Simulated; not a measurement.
**Run report: AlMgSiH5, single-point calculation**

The run: single-point calculation of AlMgSiH5, SMILES [MgH][SiH2][AlH2]. Method and program: RKS PBE0-D4/def2-TZVPP.

The geometry is a minimum found at another level. The geometry comes from this level: PBE0-D4/def2-TZVP.

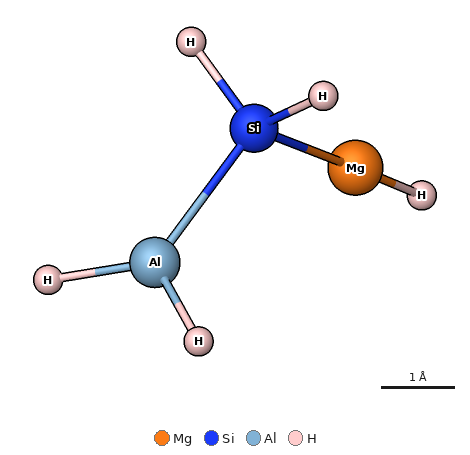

**Figure 1.** The structure as given in the input (ball-and-stick view, seen at a tilt). Sticks mark near contacts. Bond lengths as drawn: Al–H 1.59 Å, Al–Si 2.42 Å, H–Mg 1.71 Å, H–Si 1.50 Å and Mg–Si 2.58 Å.

**Input**
```yaml
crystal:
  periodic: [false, false, false]
  atoms:
    - {symbol: Mg, position_ang: [-1.831004, 0.750672, -1.388907]}
    - {symbol: Si, position_ang: [0.116484, 0.825640, 0.295820]}
    - {symbol: Al, position_ang: [1.170397, -1.316781, 0.688076]}
    - {symbol: H, position_ang: [-3.117262, 0.677831, -2.506544]}
    - {symbol: H, position_ang: [1.121493, 1.814080, -0.211715]}
    - {symbol: H, position_ang: [-0.414004, 1.385936, 1.580118]}
    - {symbol: H, position_ang: [2.353889, -1.824411, -0.247913]}
    - {symbol: H, position_ang: [0.600016, -2.312968, 1.791086]}
basis:
  gaussian: {orbitals: def2-TZVPP}
hamiltonian: {xc: pbe0, dispersion: d4}
output: {orbitals: {seedname: orbitals}}
```

Run on 2 threads of Arm Neoverse V2, 23 GiB of memory available, shared host.

Launched with:
```bash
dft run in.yaml --threads 2 --pin off --events-out ev --progress --plain --max-ram 4352MiB
```

**Output**
```
Functional definition: PBE0
  name "PBE0"
  cite "Adamo & Barone, J. Chem. Phys. 110, 6158 (1999) doi:10.1063/1.478522"
  cite "Perdew, Burke & Ernzerhof, Phys. Rev. Lett. 77, 3865 (1996) doi:10.1103/PhysRevLett.77.3865"
  parent pbe
  parameter a = 0.25
  parameter kappa = 0.804
  parameter beta = 0.06672455060314922
  exchange = (1 - a)*pbe_x(kappa = kappa, mu = beta*pi^2/3) + a*exact_x
  correlation = pbe_c(beta = beta)
1174 factors; their error is unknown
mean field evaluation 1: about -19988.8036 eV, gradient 1.9e1 eV
mean field evaluation 2: about -19989.6712 eV, gradient 1.3e1 eV
mean field evaluation 4: about -19990.2878 eV, gradient 3.2e-1 eV
mean field evaluation 8: about -19990.3335 eV, gradient 1.4e-1 eV
mean field -19990.33356049 eV, -734.6312084134 hartree, gradient 4.9e-5 eV, S^2 0.000000; 0 other end points of the search recorded, 0 dependent functions left out
reference -19990.33360691 eV, -734.6312101191 hartree; 22, 22 occupied and 164, 164 virtual orbitals, 1174 factors
Total energy: -19990.46274986 eV, -734.6359560349 hartree
```

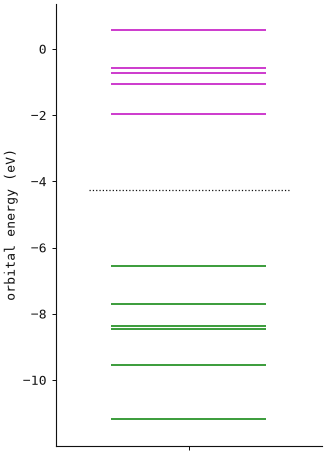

**Figure 2.** Orbital energies near the frontier; the dotted line parts filled from empty levels, and levels within 0.02 eV of each other stand side by side. Highest filled −6.57 eV, lowest empty −1.96 eV, 4.61 eV apart.

**Summary**

| quantity | value |
| --- | --- |
| outcome | converged |
| total energy | −19990.4627 eV |
| mean-field energy | −19990.3336 eV |
| dispersion energy | −0.1291 eV |
| SCF solution under orbital rotations | stable |
| HOMO | −6.57 eV |
| LUMO | −1.96 eV |
| wall time | 2 s (CPU time 3.9 s) |
| peak memory | 0.36 GiB |
